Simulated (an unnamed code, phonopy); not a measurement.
# CaS (Oldhamite): B_T against temperature, fitted and tested on a withheld row

The database entry behind the starting cell differs from later determinations by our own check (0.1 to 0.3 % short, probably kX units), so it need not match the best structure at ambient conditions.

System: CaS (Oldhamite), 1 Ca and 1 S in the cell, space group Fm-3m. Cell as run: a = 3.934, b = 3.934, c = 3.934 Å, angles 60.0, 60.0, 60.0°, 2 atoms. From the study “CaS (Oldhamite, Fm-3m): a volume series of phonon spectra”.

Method: DFT LDA, scalar-relativistic, plane waves, PAW (unnamed code). Settings shared by all rows: cutoff 420 eV.

Phonopy-qha, vinet fit of F(V) at each temperature; no electronic free energy.

Computed values, one withheld:

```tsv
temperature (K)	B_T (GPa)
100	66.03
150	65.48
200	64.86
250	64.22
300	63.56
350	62.88
400	62.20
450	61.51
500	?
550	60.10
600	59.38
650	58.66
700	57.93
750	57.19
800	56.44
```

Q: Choose a law, fit it, and give the withheld B_T (temperature = 500 K).

**Law.** Once most modes are excited, both the growth of the volume and the vibrations' own part of the curvature go almost in proportion to T, so B_T is close to a straight line. Only rows from 300 K up are used. In symbols, B_T = c0 + c1 τ, τ = T/100 K, with B_T in GPa.

**Fit.** Least squares on 10 rows: the means are 5.55 for τ and 59.985 for the value; the sums about the means are Sxx = 27.225 and Sxy = -38.7375. So c1 = Sxy/Sxx = -1.4229 and c0 = 59.985 − c1 × 5.55 = 67.8819.

```tsv
temperature (K)	τ	computed	fit	computed − fit
300	3	63.56	63.613	-0.053
350	3.5	62.88	62.902	-0.022
400	4	62.20	62.190	0.010
450	4.5	61.51	61.479	0.031
550	5.5	60.10	60.056	0.044
600	6	59.38	59.345	0.035
650	6.5	58.66	58.633	0.027
700	7	57.93	57.922	0.008
750	7.5	57.19	57.210	-0.020
800	8	56.44	56.499	-0.059
```

The modulus falls by 1.42 GPa for each 100 K, 2.2 % of its value at 300 K.

**Prediction.** At temperature = 500 K, τ = 5, so the law predicts 60.767 GPa. The computed value is 60.81 GPa, 0.043 above the prediction (0.1 % of it). The row lies between fitted rows, so this is an interpolation. The miss is about equal to the rms residual of the fit, 0.035.

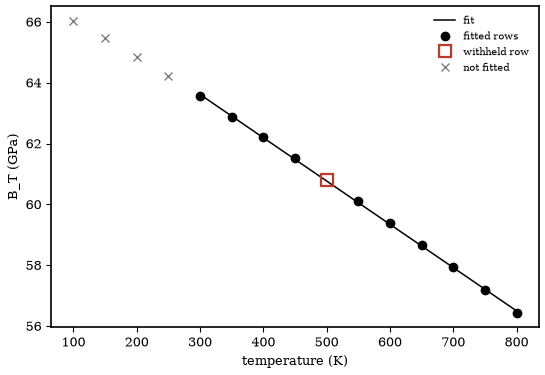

The rows, the fitted law and the withheld row.

Measured cost of this study's runs, whether or not they are used above (unnamed code, LDA, CaS, 2 atoms, cutoff 420 eV), all on 4 threads of Intel Xeon Platinum 8488C (Sapphire Rapids), shared host:

| run | k-mesh | q-mesh | runs | wall time |
| --- | --- | --- | --- | --- |
| SCF | 6×6×6 | – | 1 | 1.3 s |
| cell relaxation | 8×8×8 | – | 2 | 0.76 to 2.4 s each |
| DFPT phonons | 8×8×8 | 4×4×4 | 6 | 39 to 55 s each |
| SCF | 8×8×8 | – | 5 | 0.33 to 1.4 s each |

[Logs are printed without paths, hosts, clocks, repeated set-up lines and the standing remarks that a program may print on its own settings, such as how far it seeks lower states.]

[Hosts, paths, dates, database ids (printed as entryN), source tags and the programs' standing remarks are cut or masked in the printed files.]

[A step with changed settings may run another functional than the one named; its input shows which.]

[Pressures of single members of a volume series are the stress at the run's cutoff; with an incomplete basis they can lie off −dE/dV of the same runs, and they are not shown converged.]
